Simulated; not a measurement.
# Atomic motion in the optical modes of SrPtAs

SrPtAs (space group P6₃/mmc, No. 194), with a = 4.239 Å and c = 8.908 Å. The arrows show how the atoms move in one of the vibrations at the zone centre; half a period later all arrows turn round. Modes computed with PBEsol by linear response, at the computed lattice constants.

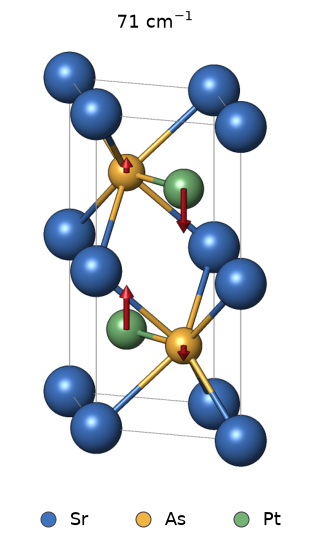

The mode at 71 cm⁻¹: the Sr atoms stay at rest and the As atoms and the Pt atoms move.

Run time: 4.5 s on 1 × NVIDIA GB200 with 16 threads of Arm Neoverse V2, shared host (DFPT phonons, PBEsol, SrAsPt, 6 atoms, k-mesh 9×9×4, cutoff 420 eV).
